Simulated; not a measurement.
## Single-point calculation, with input and output: NiSi4 (part 1 of 2)

- system: NiSi4 (slab, 5 atoms in the cell)
- method: DFT LDA, scalar-relativistic, plane waves, PAW, PAW set soft_1, spin-polarised

The structure derives from an entry of the Crystallography Open Database. Figures and captions count atoms from 1; the log counts them from 0 in places.

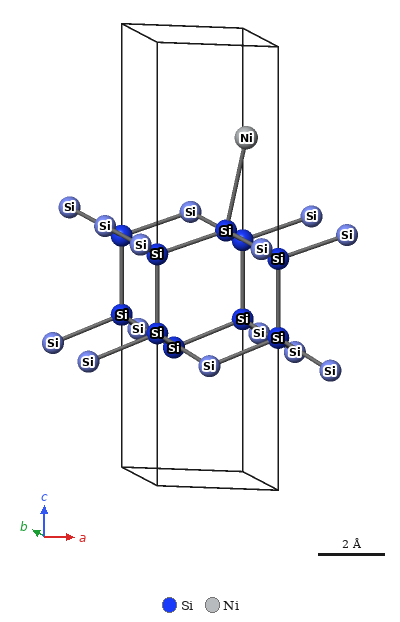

Fig. 1: The input geometry (ball-and-stick view of the cell of the calculation, with the vacuum cut short, seen slightly off an axis; neighbours outside the cell are drawn fainter). Near neighbours in the crystal (not all of them lie inside the picture): Si has 3 Si at 2.34 Å; Si has 4 Si at 2.30 to 2.46 Å; Si has 1 Ni at 2.98 Å and 3 Si at 2.30 Å; Ni has 1 Si at 2.98 Å.

## Input file
```yaml
crystal:
  lattice:
    - [3.8195065263, 0.0, 0.0]
    - [-1.9097532631, 3.3077896817, 0.0]
    - [0.0, 0.0, 20.8772910048]
  atoms:
    - { symbol: Si, position: [0.3333333333, 0.6666666667, 0.1915957391] }
    - { symbol: Si, position: [0.0, 0.0, 0.2289403115] }
    - { symbol: Si, position: [0.0, 0.0, 0.3465922981] }
    - { symbol: Si, position: [0.6666666667, 0.3333333333, 0.377313848] }
    - { symbol: Ni, position: [0.8333333333, 0.3333333333, 0.5166997482], spin: 2.0 }
basis:
  ecutwfc: 420
kpoints:
  mp_grid: { grid: [9, 9, 1] }
hamiltonian:
  xc: lda
  pseudopotentials: { kind: paw, paw: { folder: soft_1 } }
scf:
  occupations: { method: gaussian, width: 0.05 }
output:
  forces: true
  eigenvalues: true
  populations: true
  write_density: true
  write_potential: true
  elf: true
  volumetric_format: npy
magnetization:
  spin_polarized: true
efield:
  axis: 3
  dipole_correction: true
  ramp_width: 0.04
```

Run on 1 thread of Intel Xeon (Sapphire Rapids), 32 GiB of memory available, shared host.

Launch command:
```bash
dft run input.yaml --threads 1 --pin off --max-ram 3072MiB --backend cpu --events-out ev --progress --plain --runs-dir out
```

## What the program printed
```
Warning: [file] the record states the generating functional pbe (its physics header spells it `PBE`), which answers neither for hamiltonian.xc's functional nor for the lda family's — results may be inconsistent (PPs are generated against a specific XC)
Warning: [file] the record states the generating functional pbe (its physics header spells it `PBE`), which answers neither for hamiltonian.xc's functional nor for the lda family's — results may be inconsistent (PPs are generated against a specific XC)
Engine: dft, x86_64-unknown-linux-gnu
Pseudopotentials: kind: paw
Pseudopotential: Si, paw, valence charge 4, recommended cutoff 420 eV (normal), [file]
Pseudopotential: Ni, paw, valence charge 18, recommended cutoff 420 eV (normal), [file]
Functional definition: SPW92
  exchange = slater_x
  correlation = pw_c
Crystal: 5 atoms, lattice volume = 263.766 Å³
Basis set: ecut = 420 eV, 5169 PW (Γ)
Bands: 23, of which v1, the nominal top of the filled ones, is band 17 counted from 1 (16 counted from 0)
Symmetry: 1 space group operations
k-points: 41 of 81 (time reversal used)
Non-local potential: Si, projectors of the file, l = 0: 2, l = 1: 2, l = 2: 1
Non-local potential: Ni, projectors of the file, l = 0: 3, l = 1: 2, l = 2: 3, l = 3: 1
PAW form: soft (Blöchl's): semilocal exchange-correlation on the pseudo side does not see the compensation charge
PAW frozen core: Si, regenerated for the run's functional, and the local potential with it (the file was generated under x = pbe(κ = 0.804, μ = 0.2195149727645171), c = pbe(β = 0.06672455060314922))
PAW frozen core: Ni, regenerated for the run's functional, and the local potential with it (the file was generated under x = pbe(κ = 0.804, μ = 0.2195149727645171), c = pbe(β = 0.06672455060314922))
PAW one-centre angular grid: Si, 110 points (default); XC on 64 Gauss nodes
PAW one-centre angular grid: Ni, 590 points (default); XC on 64 Gauss nodes
Initial density: superposition of atomic densities (neutral atoms: chi_scale 0, normalization atom)
Starting moments: Σ|m| = 2 μB on 1 of 5 sites
Initial wavefunctions: pseudopotential atomic-orbital guess
Functional: x = slater, c = lda
SCF iter   1: F=—  HF=-8201.526439 eV  |F-HF|=—  |Δ(HF+E_count)|=         —  Δρ=3.43e-2 (↑1.40e-2 ↓3.43e-2)  dr2=5.24e0  dr2_m=8.04e-1  M=1.394 μB ∫|m|=1.415 μB  β_m=0.99  ethr=3.10e-3  p=-0.000 e·Å  D=-3.03e-6 V/Å  ΔV_dip=0.00 eV  dr2_dipole=7.44e-1  V_vac-E_F(+/−)=6.37/6.37 eV  ⟨swp⟩=10.4  Hψ=12825  notcnv=0
Mixer restart at iter 1: flushing history
efield: sawtooth ramp at fractional position 0.8341 (placed from the atoms, in the widest stretch of the axis that holds none; the zero of the levels goes with the place), width 0.0400; the density the first Hamiltonian is built on has a dipole p = -0.000 e·Å; the dipole correction subtracts the counter field D = -3.03e-6 V/Å, which shifts the + side's vacuum level by +0.00 eV against the − side's; the planar-averaged density in the ramp window peaks in size at 5.4e-6 e/Å³
preconditioner: auto → LDOS  [metal: Δε(μ)=0.006 eV  Ē_g=5.801 eV  σ=0.050 eV  W_gap=0.06  n_scr=30 (ndim 8)  ℏωp=11.7 eV  f_vac=0.483  D(μ)=18.98/eV (n_scr^D=202)]
spin=Collinear: LDOS preconditioning applied to the charge; magnetization (m = ρ↑ − ρ↓) channel mixes plain (no charge-response kernel on spin).
SCF iter   2: F=—  HF=-8201.415291 eV  |F-HF|=—  |Δ(HF+E_count)|=   1.11e-1  Δρ=1.02e-2 (↑9.52e-3 ↓1.02e-2)  dr2=2.15e0  dr2_m=3.50e-3  M=1.462 μB ∫|m|=1.507 μB  β_m=0.37  ethr=3.10e-3  p=0.024 e·Å  D=1.67e-2 V/Å  ΔV_dip=-0.35 eV  dr2_dipole=2.11e-1  V_vac-E_F(+/−)=5.85/6.20 eV  ⟨swp⟩=2.0  Hψ=3590  notcnv=0  defer=70
density mixer auto → msr1: a metal under ldos (density of states about μ 1.89 of a free-electron gas's, 30 screened modes)
SCF iter   3: F=—  HF=-8201.599603 eV  |F-HF|=—  |Δ(HF+E_count)|=   1.84e-1  Δρ=5.63e-3 (↑5.45e-3 ↓5.63e-3)  dr2=7.35e-1  dr2_m=1.63e-2  M=1.424 μB ∫|m|=1.484 μB  β_m=0.67  ethr=3.10e-3  p=0.043 e·Å  D=2.98e-2 V/Å  ΔV_dip=-0.62 eV  dr2_dipole=4.59e-3  V_vac-E_F(+/−)=5.33/5.95 eV  ⟨swp⟩=2.2  Hψ=2818  notcnv=0  defer=88
SCF iter   4: F=—  HF=-8201.823109 eV  |F-HF|=—  |Δ(HF+E_count)|=   2.24e-1  Δρ=3.03e-3 (↑2.28e-3 ↓3.03e-3)  dr2=2.68e-1  dr2_m=1.00e-2  M=1.364 μB ∫|m|=1.418 μB  β_m=0.83  ethr=2.16e-3  p=0.045 e·Å  D=3.12e-2 V/Å  ΔV_dip=-0.65 eV  dr2_dipole=3.15e-2  V_vac-E_F(+/−)=4.90/5.55 eV  ⟨swp⟩=2.3  Hψ=3241  notcnv=0  defer=92
SCF iter   5: F=—  HF=-8201.823672 eV  |F-HF|=—  |Δ(HF+E_count)|=         —  Δρ=1.74e-3 (↑1.74e-3 ↓1.69e-3)  dr2=6.05e-2  dr2_m=9.92e-4  M=1.469 μB ∫|m|=1.509 μB  β_m=0.83  ethr=7.89e-4  p=0.040 e·Å  D=2.74e-2 V/Å  ΔV_dip=-0.57 eV  dr2_dipole=8.94e-3  V_vac-E_F(+/−)=4.71/5.28 eV  ⟨swp⟩=2.4  Hψ=2662  notcnv=0  defer=92
SCF iter   6: F=—  HF=-8201.821830 eV  |F-HF|=—  |Δ(HF+E_count)|=   1.84e-3  Δρ=1.38e-3 (↑4.05e-4 ↓1.38e-3)  dr2=2.13e-2  dr2_m=1.07e-3  M=1.497 μB ∫|m|=1.530 μB  β_m=0.92  ethr=1.78e-4  p=0.033 e·Å  D=2.25e-2 V/Å  ΔV_dip=-0.47 eV  dr2_dipole=7.50e-3  V_vac-E_F(+/−)=4.70/5.17 eV  ⟨swp⟩=2.9  Hψ=3073  notcnv=0  defer=93
SCF iter   7: F=—  HF=-8201.822671 eV  |F-HF|=—  |Δ(HF+E_count)|=   8.40e-4  Δρ=1.58e-3 (↑3.82e-4 ↓1.58e-3)  dr2=7.46e-3  dr2_m=1.63e-3  M=1.578 μB ∫|m|=1.607 μB  β_m=0.96  ethr=6.26e-5  p=0.030 e·Å  D=2.03e-2 V/Å  ΔV_dip=-0.42 eV  dr2_dipole=2.51e-3  V_vac-E_F(+/−)=4.67/5.09 eV  ⟨swp⟩=2.1  Hψ=2907  notcnv=0  defer=99
SCF iter   8: F=—  HF=-8201.822755 eV  |F-HF|=—  |Δ(HF+E_count)|=   8.47e-5  Δρ=4.18e-4 (↑4.18e-4 ↓3.91e-4)  dr2=3.67e-3  dr2_m=9.13e-5  M=1.617 μB ∫|m|=1.644 μB  β_m=0.96  ethr=2.19e-5  p=0.024 e·Å  D=1.65e-2 V/Å  ΔV_dip=-0.34 eV  dr2_dipole=1.72e-3  V_vac-E_F(+/−)=4.68/5.02 eV  ⟨swp⟩=2.4  Hψ=3013  notcnv=0  defer=93
SCF iter   9: F=—  HF=-8201.822803 eV  |F-HF|=—  |Δ(HF+E_count)|=   4.73e-5  Δρ=2.93e-4 (↑6.67e-5 ↓2.93e-4)  dr2=1.09e-3  dr2_m=4.07e-5  M=1.654 μB ∫|m|=1.681 μB  β_m=0.98  ethr=1.08e-5  p=0.022 e·Å  D=1.52e-2 V/Å  ΔV_dip=-0.32 eV  dr2_dipole=4.19e-4  V_vac-E_F(+/−)=4.68/5.00 eV  ⟨swp⟩=1.2  Hψ=1930  notcnv=0  defer=93
SCF iter  10: F=—  HF=-8201.822872 eV  |F-HF|=—  |Δ(HF+E_count)|=   6.96e-5  Δρ=1.22e-4 (↑3.81e-5 ↓1.22e-4)  dr2=2.50e-4  dr2_m=1.27e-5  M=1.662 μB ∫|m|=1.689 μB  β_m=0.99  ethr=3.22e-6  p=0.022 e·Å  D=1.54e-2 V/Å  ΔV_dip=-0.32 eV  dr2_dipole=1.32e-4  V_vac-E_F(+/−)=4.68/5.00 eV  ⟨swp⟩=1.0  Hψ=1898  notcnv=0  defer=93
SCF iter  11: F=—  HF=-8201.822887 eV  |F-HF|=—  |Δ(HF+E_count)|=   1.51e-5  Δρ=3.18e-5 (↑2.20e-5 ↓3.18e-5)  dr2=4.05e-5  dr2_m=1.96e-7  M=1.670 μB ∫|m|=1.696 μB  β_m=0.90  ethr=7.36e-7  p=0.022 e·Å  D=1.53e-2 V/Å  ΔV_dip=-0.32 eV  dr2_dipole=1.21e-5  V_vac-E_F(+/−)=4.68/5.00 eV  ⟨swp⟩=1.9  Hψ=2205  notcnv=0  defer=93
SCF iter  12: F=—  HF=-8201.822887 eV  |F-HF|=—  |Δ(HF+E_count)|=   4.77e-7  Δρ=1.17e-5 (↑1.17e-5 ↓8.06e-6)  dr2=1.35e-6  dr2_m=1.31e-7  M=1.671 μB ∫|m|=1.698 μB  β_m=0.85  ethr=1.19e-7  p=0.022 e·Å  D=1.54e-2 V/Å  ΔV_dip=-0.32 eV  dr2_dipole=1.30e-7  V_vac-E_F(+/−)=4.68/5.00 eV  ⟨swp⟩=2.3  Hψ=2401  notcnv=0  defer=93
SCF iter  13: F=—  HF=-8201.822887 eV  |F-HF|=—  |Δ(HF+E_count)|=   2.85e-7  Δρ=6.86e-6 (↑3.04e-6 ↓6.86e-6)  dr2=1.36e-7  dr2_m=4.44e-8  M=1.671 μB ∫|m|=1.698 μB  β_m=0.86  ethr=3.97e-9  p=0.023 e·Å  D=1.54e-2 V/Å  ΔV_dip=-0.32 eV  dr2_dipole=9.77e-9  V_vac-E_F(+/−)=4.68/5.00 eV  ⟨swp⟩=2.0  Hψ=2875  notcnv=0  defer=93
SCF iter  14: F=—  HF=-8201.822887 eV  |F-HF|=—  |Δ(HF+E_count)|=   7.50e-8  Δρ=1.96e-6 (↑7.85e-7 ↓1.96e-6)  dr2=3.56e-8  dr2_m=2.62e-9  M=1.671 μB ∫|m|=1.698 μB  β_m=0.87  ethr=3.99e-10  p=0.023 e·Å  D=1.54e-2 V/Å  ΔV_dip=-0.32 eV  dr2_dipole=1.48e-8  V_vac-E_F(+/−)=4.68/5.00 eV  ⟨swp⟩=2.4  Hψ=3000  notcnv=0  defer=93
iter 15 did not close the SCF: its close was put off for the exchange–correlation potential of the local minority spin (scf_convergence_deferred on its scf_iter line)
SCF iter  15: F=-8201.822887 eV  HF=-8201.822887 eV  |F-HF|=5.59e-8  |Δ(HF+E_count)|=   2.76e-9  Δρ=2.62e-6 (↑4.02e-7 ↓2.62e-6)  dr2=4.37e-8  dr2_m=3.64e-9  M=1.671 μB ∫|m|=1.698 μB  β_m=0.93  ethr=1.05e-10  p=0.023 e·Å  D=1.54e-2 V/Å  ΔV_dip=-0.32 eV  dr2_dipole=1.73e-8  V_vac-E_F(+/−)=4.68/5.00 eV  ⟨swp⟩=16.8  Hψ=15504  notcnv=0
iter 16 met the thresholds in force, and the SCF goes on: an eigenvalue changes by 23.77 meV, over its tolerance of 1.00 meV (output.eigenvalues, Limitations)
SCF iter  16: F=-8201.822887 eV  HF=-8201.822887 eV  |F-HF|=1.93e-8  |Δ(HF+E_count)|=   3.70e-8  Δρ=1.81e-6 (↑1.85e-7 ↓1.81e-6)  dr2=1.58e-8  dr2_m=1.91e-9  M=1.671 μB ∫|m|=1.698 μB  β_m=0.84  ethr=1.05e-10  p=0.023 e·Å  D=1.54e-2 V/Å  ΔV_dip=-0.32 eV  dr2_dipole=4.58e-9  V_vac-E_F(+/−)=4.68/5.00 eV  ⟨swp⟩=7.2  Hψ=11246  notcnv=0
iter 17 met the thresholds in force, and the SCF goes on: an eigenvalue changes by 11.38 meV, over its tolerance of 1.00 meV (output.eigenvalues, Limitations)
SCF iter  17: F=-8201.822887 eV  HF=-8201.822887 eV  |F-HF|=4.87e-9  |Δ(HF+E_count)|=  9.46e-11  Δρ=8.12e-7 (↑9.88e-8 ↓8.12e-7)  dr2=3.73e-9  dr2_m=4.23e-10  M=1.671 μB ∫|m|=1.698 μB  β_m=1.00  ethr=4.65e-11  p=0.023 e·Å  D=1.54e-2 V/Å  ΔV_dip=-0.32 eV  dr2_dipole=1.36e-9  V_vac-E_F(+/−)=4.68/5.00 eV  ⟨swp⟩=6.1  Hψ=10178  notcnv=0
Mixer restart at iter 17: flushing history
SCF iter  18: F=-8201.822887 eV  HF=-8201.822887 eV  |F-HF|=8.28e-8  |Δ(HF+E_count)|=   2.45e-9  Δρ=6.23e-7 (↑3.93e-7 ↓6.23e-7)  dr2=5.22e-8  dr2_m=1.53e-10  M=1.671 μB ∫|m|=1.698 μB  β_m=1.00  ethr=1.10e-11  p=0.023 e·Å  D=1.55e-2 V/Å  ΔV_dip=-0.32 eV  dr2_dipole=3.31e-8  V_vac-E_F(+/−)=4.68/5.00 eV  ⟨swp⟩=2.0  Hψ=2328  notcnv=0  κ⁻¹=1.0e0(r=1)
iter 19 met the thresholds in force, and the SCF goes on: an eigenvalue changes by 8.80 meV, over its tolerance of 1.00 meV (output.eigenvalues, Limitations)
SCF iter  19: F=-8201.822887 eV  HF=-8201.822887 eV  |F-HF|=2.44e-9  |Δ(HF+E_count)|=   2.39e-9  Δρ=2.69e-7 (↑9.42e-8 ↓2.69e-7)  dr2=1.79e-9  dr2_m=4.69e-11  M=1.671 μB ∫|m|=1.698 μB  β_m=1.00  ethr=1.10e-11  p=0.023 e·Å  D=1.54e-2 V/Å  ΔV_dip=-0.32 eV  dr2_dipole=7.38e-10  V_vac-E_F(+/−)=4.68/5.00 eV  ⟨swp⟩=6.1  Hψ=10035  notcnv=0  κ⁻¹=2.6e-3(r=2)
iter 20 met the thresholds in force, and the SCF goes on: an eigenvalue changes by 5.91 meV, over its tolerance of 1.00 meV (output.eigenvalues, Limitations)
SCF iter  20: F=-8201.822887 eV  HF=-8201.822887 eV  |F-HF|=1.28e-9  |Δ(HF+E_count)|=  1.02e-10  Δρ=4.25e-7 (↑4.31e-8 ↓4.25e-7)  dr2=9.88e-10  dr2_m=1.06e-10  M=1.671 μB ∫|m|=1.698 μB  β_m=1.00  ethr=5.28e-12  p=0.023 e·Å  D=1.54e-2 V/Å  ΔV_dip=-0.32 eV  dr2_dipole=3.35e-10  V_vac-E_F(+/−)=4.68/5.00 eV  ⟨swp⟩=5.8  Hψ=9326  notcnv=0  κ⁻¹=6.9e-5(r=3)
iter 21 met the thresholds in force, and the SCF goes on: an eigenvalue changes by 6.21 meV, over its tolerance of 1.00 meV (output.eigenvalues, Limitations)
SCF iter  21: F=-8201.822887 eV  HF=-8201.822887 eV  |F-HF|=1.32e-9  |Δ(HF+E_count)|=  3.64e-12  Δρ=4.70e-7 (↑4.38e-8 ↓4.70e-7)  dr2=1.04e-9  dr2_m=1.33e-10  M=1.671 μB ∫|m|=1.698 μB  β_m=1.00  ethr=2.91e-12  p=0.023 e·Å  D=1.54e-2 V/Å  ΔV_dip=-0.32 eV  dr2_dipole=3.52e-10  V_vac-E_F(+/−)=4.68/5.00 eV  ⟨swp⟩=4.4  Hψ=8126  notcnv=0  κ⁻¹=1.5e-5(r=4)
iter 22 met the thresholds in force, and the SCF goes on: an eigenvalue changes by 3.01 meV, over its tolerance of 1.00 meV (output.eigenvalues, Limitations)
SCF iter  22: F=-8201.822887 eV  HF=-8201.822887 eV  |F-HF|=3.20e-10  |Δ(HF+E_count)|=  9.09e-12  Δρ=2.36e-7 (↑2.99e-8 ↓2.36e-7)  dr2=2.45e-10  dr2_m=3.89e-11  M=1.671 μB ∫|m|=1.698 μB  β_m=1.00  ethr=2.91e-12  p=0.023 e·Å  D=1.54e-2 V/Å  ΔV_dip=-0.32 eV  dr2_dipole=9.59e-11  V_vac-E_F(+/−)=4.68/5.00 eV  ⟨swp⟩=4.1  Hψ=7740  notcnv=0  κ⁻¹=6.2e-6(r=5)
iter 23 met the thresholds in force, and the SCF goes on: an eigenvalue changes by 5.50 meV, over its tolerance of 1.00 meV (output.eigenvalues, Limitations)
SCF iter  23: F=-8201.822887 eV  HF=-8201.822887 eV  |F-HF|=1.06e-9  |Δ(HF+E_count)|=  7.28e-12  Δρ=4.07e-7 (↑4.11e-8 ↓4.07e-7)  dr2=8.11e-10  dr2_m=1.05e-10  M=1.671 μB ∫|m|=1.698 μB  β_m=1.00  ethr=1.00e-12  p=0.023 e·Å  D=1.54e-2 V/Å  ΔV_dip=-0.32 eV  dr2_dipole=2.90e-10  V_vac-E_F(+/−)=4.68/5.00 eV  ⟨swp⟩=4.0  Hψ=7114  notcnv=0  κ⁻¹=2.4e-6(r=6)
iter 24 met the thresholds in force, and the SCF goes on: an eigenvalue changes by 5.63 meV, over its tolerance of 1.00 meV (output.eigenvalues, Limitations)
SCF iter  24: F=-8201.822887 eV  HF=-8201.822887 eV  |F-HF|=1.13e-9  |Δ(HF+E_count)|=  7.28e-12  Δρ=4.09e-7 (↑4.15e-8 ↓4.09e-7)  dr2=8.57e-10  dr2_m=1.05e-10  M=1.671 μB ∫|m|=1.698 μB  β_m=1.00  ethr=1.00e-12  p=0.023 e·Å  D=1.54e-2 V/Å  ΔV_dip=-0.32 eV  dr2_dipole=2.97e-10  V_vac-E_F(+/−)=4.68/5.00 eV  ⟨swp⟩=4.0  Hψ=7487  notcnv=0  κ⁻¹=2.2e-6(r=7)
iter 25 met the thresholds in force, and the SCF goes on: an eigenvalue changes by 5.02 meV, over its tolerance of 1.00 meV (output.eigenvalues, Limitations)
SCF iter  25: F=-8201.822887 eV  HF=-8201.822887 eV  |F-HF|=8.86e-10  |Δ(HF+E_count)|=  1.09e-11  Δρ=3.65e-7 (↑3.69e-8 ↓3.65e-7)  dr2=6.81e-10  dr2_m=8.30e-11  M=1.671 μB ∫|m|=1.698 μB  β_m=1.00  ethr=1.00e-12  p=0.023 e·Å  D=1.54e-2 V/Å  ΔV_dip=-0.32 eV  dr2_dipole=2.36e-10  V_vac-E_F(+/−)=4.68/5.00 eV  ⟨swp⟩=3.1  Hψ=6435  notcnv=0  κ⁻¹=7.3e-7(r=8)
iter 26 met the thresholds in force, and the SCF goes on: an eigenvalue changes by 6.67 meV, over its tolerance of 1.00 meV (output.eigenvalues, Limitations)
SCF iter  26: F=-8201.822887 eV  HF=-8201.822887 eV  |F-HF|=1.56e-9  |Δ(HF+E_count)|=  7.28e-12  Δρ=4.79e-7 (↑5.05e-8 ↓4.79e-7)  dr2=1.20e-9  dr2_m=1.45e-10  M=1.671 μB ∫|m|=1.698 μB  β_m=1.00  ethr=1.00e-12  p=0.023 e·Å  D=1.54e-2 V/Å  ΔV_dip=-0.32 eV  dr2_dipole=4.25e-10  V_vac-E_F(+/−)=4.68/5.00 eV  ⟨swp⟩=3.9  Hψ=7239  notcnv=0  κ⁻¹=6.7e-7(r=8)
iter 27 met the thresholds in force, and the SCF goes on: an eigenvalue changes by 5.42 meV, over its tolerance of 1.00 meV (output.eigenvalues, Limitations)
SCF iter  27: F=-8201.822887 eV  HF=-8201.822887 eV  |F-HF|=1.03e-9  |Δ(HF+E_count)|=  1.82e-12  Δρ=3.88e-7 (↑4.16e-8 ↓3.88e-7)  dr2=7.88e-10  dr2_m=9.59e-11  M=1.671 μB ∫|m|=1.698 μB  β_m=1.00  ethr=1.00e-12  p=0.023 e·Å  D=1.54e-2 V/Å  ΔV_dip=-0.32 eV  dr2_dipole=2.83e-10  V_vac-E_F(+/−)=4.68/5.00 eV  ⟨swp⟩=3.3  Hψ=6428  notcnv=0  κ⁻¹=2.2e-5(r=8)
iter 28 met the thresholds in force, and the SCF goes on: an eigenvalue changes by 5.86 meV, over its tolerance of 1.00 meV (output.eigenvalues, Limitations)
SCF iter  28: F=-8201.822887 eV  HF=-8201.822887 eV  |F-HF|=1.22e-9  |Δ(HF+E_count)|=  1.82e-12  Δρ=4.18e-7 (↑4.52e-8 ↓4.18e-7)  dr2=9.22e-10  dr2_m=1.11e-10  M=1.671 μB ∫|m|=1.698 μB  β_m=1.00  ethr=1.00e-12  p=0.023 e·Å  D=1.54e-2 V/Å  ΔV_dip=-0.32 eV  dr2_dipole=3.35e-10  V_vac-E_F(+/−)=4.68/5.00 eV  ⟨swp⟩=3.0  Hψ=6150  notcnv=0  κ⁻¹=3.7e-5(r=8)
iter 29 met the thresholds in force, and the SCF goes on: an eigenvalue changes by 5.89 meV, over its tolerance of 1.00 meV (output.eigenvalues, Limitations)
```

Timing: the LDA single point behind this (5 atoms in its input) needed 3.5 min (wall time) on one thread of Intel Xeon Platinum 8488C (Sapphire Rapids). The machine was shared with other jobs. The program was a development build.
